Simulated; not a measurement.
# AlBGeH (quartet): inputs that go wrong at distance Al1–H4 = 1.586 Å

2 inputs are run for AlBGeH (quartet) as typed; the log has to tell whether the result can be used and what must change.

Program: an electronic-structure code, Gaussian basis. Level of theory: the settings change from run to run. These are calculated values, not measurements.

20 further runs of the same task are left out: 2 for a mislabelled method, 14 that didn't finish, 4 set aside as unsound or not needed.

**1. What is computed**

The geometry derives from a PBE0/def2-TZVP stationary point (not a proven minimum). One bond is set to the value named and the two fragments are kept rigid. No spin-orbit coupling is included. The filled d shell of Ge may be among the frozen orbitals whatever the setting's name suggests; the logs give the count.

4 atoms, charge 0, spin multiplicity 4.

Atoms are counted from 1 here; the program's logs count them from 0.

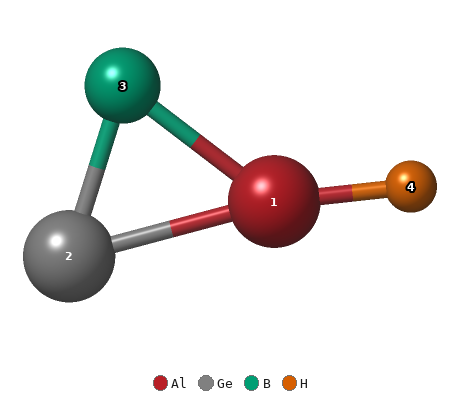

The geometry (aluminium red, germanium grey, boron teal, hydrogen orange); atoms are numbered from 1 in the order of the file.

**2. Try 1**

File in.yaml:

```yaml
crystal:
  periodic: [false, false, false]
  atoms:
    - {symbol: Al, position_ang: [0.000000, 0.226364, 1.705906]}
    - {symbol: Ge, position_ang: [0.000000, 0.141710, -0.742430]}
    - {symbol: B, position_ang: [0.000000, -1.565634, 0.426603]}
    - {symbol: H, position_ang: [0.000000, 0.520464, 3.264233]}
basis:
  gaussian: {orbitals: STO-3G}
magnetization: {spin_polarized: false, initial_magnetization: 3}
correlation: {active_space: {ras: {orbitals: [4, 3, 6], electrons: 12, max_holes: 2, max_particles: 2}, fixed_orbitals: true}}
```

On the command line:

```console
> dft run in.yaml --threads 1 --pin off --events-out ev --progress --plain --max-ram 2393MiB
```

The program printed:

```text
Functional definition: HF
  name "HF"
  cite "Fock, Z. Phys. 61, 126 (1930) doi:10.1007/BF01340294"
  parent pbe
  exchange = exact_x
  correlation = 0
346 factors; integrals over basis functions are off by at most 9.7e-5 eV
mean field evaluation 1: about -63005.3619 eV, gradient 1.2e1 eV
mean field evaluation 2: about -63005.3782 eV, gradient 1.2e1 eV
mean field evaluation 4: about -63006.9674 eV, gradient 2.9e0 eV
mean field evaluation 8: about -63007.2036 eV, gradient 1.5e-1 eV
mean field evaluation 16: about -63005.3899 eV, gradient 3.9e0 eV
mean field evaluation 32: about -63005.9535 eV, gradient 8.9e-1 eV
mean field evaluation 64: about -63005.7818 eV, gradient 1.3e0 eV
mean field -63007.20493115 eV, -2315.4720734025 hartree, gradient 1.3e-6 eV, S^2 3.750000; 9 other end points of the search recorded, 0 dependent functions left out
reference -63007.20493115 eV, -2315.4720734025 hartree; 27, 24 occupied and 6, 9 virtual orbitals, 346 factors
Error: 12 electrons in 13 orbitals form no window around the highest filled level of the reference
```

Run time: 0.75 s. Hardware: 1 thread of Intel Xeon 6975P-C, shared host.

What is wrong: The run stopped with an error. The electron count of the restricted space is wrong. Cure: count the correlated electrons again.

**3. Try 2**

File in.yaml:

```yaml
crystal:
  periodic: [false, false, false]
  atoms:
    - {symbol: Al, position_ang: [0.000000, 0.226364, 1.705906]}
    - {symbol: Ge, position_ang: [0.000000, 0.141710, -0.742430]}
    - {symbol: B, position_ang: [0.000000, -1.565634, 0.426603]}
    - {symbol: H, position_ang: [0.000000, 0.520464, 3.264233]}
basis:
  gaussian: {orbitals: def2-SVP}
magnetization: {spin_polarized: false, initial_magnetization: 3}
hamiltonian: {xc: {name: B3LYP}}
correlation: {method: fic_mrcisd_q, electrons: outside_noble_gas}
```

Same command.

The program printed:

```text
Error: this correlation method needs an active space: name one as the reference
```

Wall time 0.03 s (1 thread of Intel Xeon 6975P-C, shared host).

**Diagnosis.** The run was refused. This method needs an active space and has none. To mend it, add an active_space block.

**4. Summary**

| try | level | ended | cause | time |
| --- | --- | --- | --- | --- |
| 1 | CISD/STO-3G | stopped by an error | the electron count of the restricted space is wrong | 0.75 s |
| 2 | 'fic_mrcisd_q'/def2-SVP | refused | this method needs an active space and has none | 0.03 s |

1 stopped by an error, 1 refused.
